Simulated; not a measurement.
# Dielectric function of ZnSe

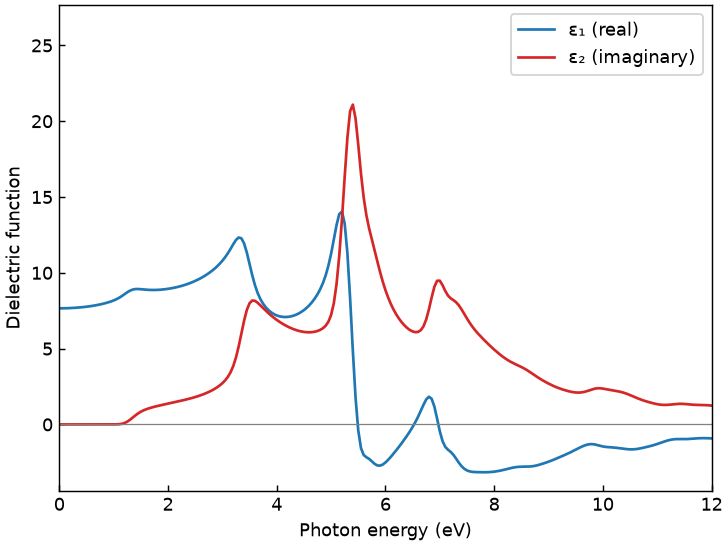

Stilleite (ZnSe), space group F4̄3m (No. 216), with a = 5.668 Å. The run used PBE, for independent particles, on a mesh of 14 × 14 × 14 k-points, with Gaussian lines of 0.25 eV full width.

The curve of ε₁ starts from ε∞ = 7.66, which gives a refractive index of 2.77 for light well below the gap. ε₂ is largest at 5.4 eV, where it reaches 21.1, with further clear peaks at 3.6 and 7.0 eV. ε₁ first turns negative at 5.5 eV. The smallest vertical gap on the mesh is 1.29 eV.

Excitons are missing, so measured absorption is stronger near its onset. Local fields are left out too. PBE as a rule gives too small a gap, so direct absorption probably starts at a higher energy in the real crystal.

Values given without a source come from calculations.

The run (SCF and optical response, PBE, ZnSe, 2 atoms, k-mesh 7×7×7, cutoff 420 eV, dense mesh 14×14×14) took 15 s on 4 threads of Arm Neoverse V1, shared host.
